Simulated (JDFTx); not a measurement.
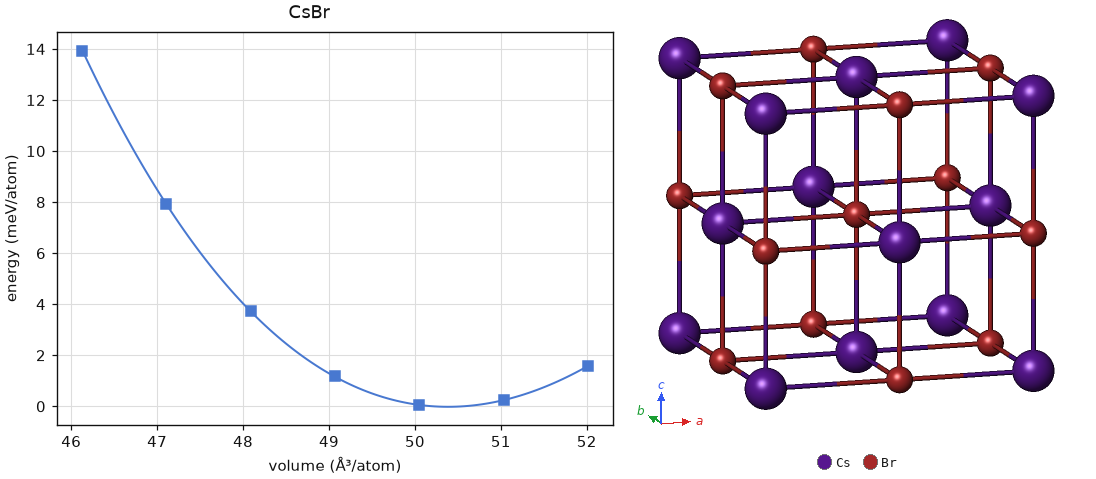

The plot gives the computed energy against volume for CsBr, space group Fm-3m (No. 225). The conventional cell is drawn beside the plot.

Structure:
```
CELL_PARAMETERS angstrom
0.00000 3.66104 3.66104
3.66104 0.00000 3.66104
3.66104 3.66104 0.00000
ATOMIC_POSITIONS crystal
Cs 0.00000 0.00000 0.00000
Br 0.50000 0.50000 0.50000
```

Computed with JDFTx 1.7.0 (patched build): plane-wave DFT, no spin polarisation; energies at scaled volumes of the given cell, shape and fractions fixed, counted from the fit's minimum, third-order Birch-Murnaghan fit. Level: PBE.

k mesh 6×6×6; occupations Fermi–Dirac; smearing width 0.05 eV; potentials PseudoDojo SR PBE 0.5 standard; wave cutoff 680.3 eV; density cutoff 2721 eV.

This calculation gives: equilibrium volume 50.39 Å³/atom and bulk modulus 10.4 GPa.

Now Cs is replaced by K on all its sites, which gives KBr in the same structure. The second calculation uses wave cutoff 1006.821 eV and k mesh 7×7×7. Predict the effect.

The equilibrium volume falls from 50.39 to 37.66 Å³/atom (−25 %) and the bulk modulus rises from 10.4 to 13.5 GPa (+30 %).

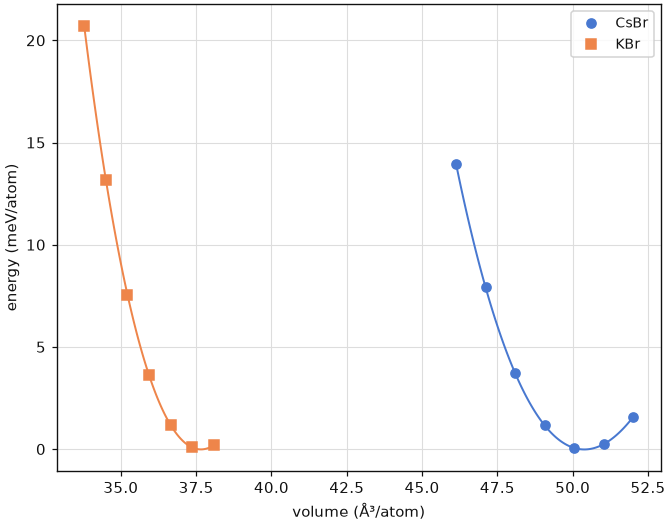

The two results together.

For both, limits of the calculation: empty levels loose; forces may be off by hundredths of eV/Å.

V0 and the bulk modulus come from third-order Birch–Murnaghan fits.
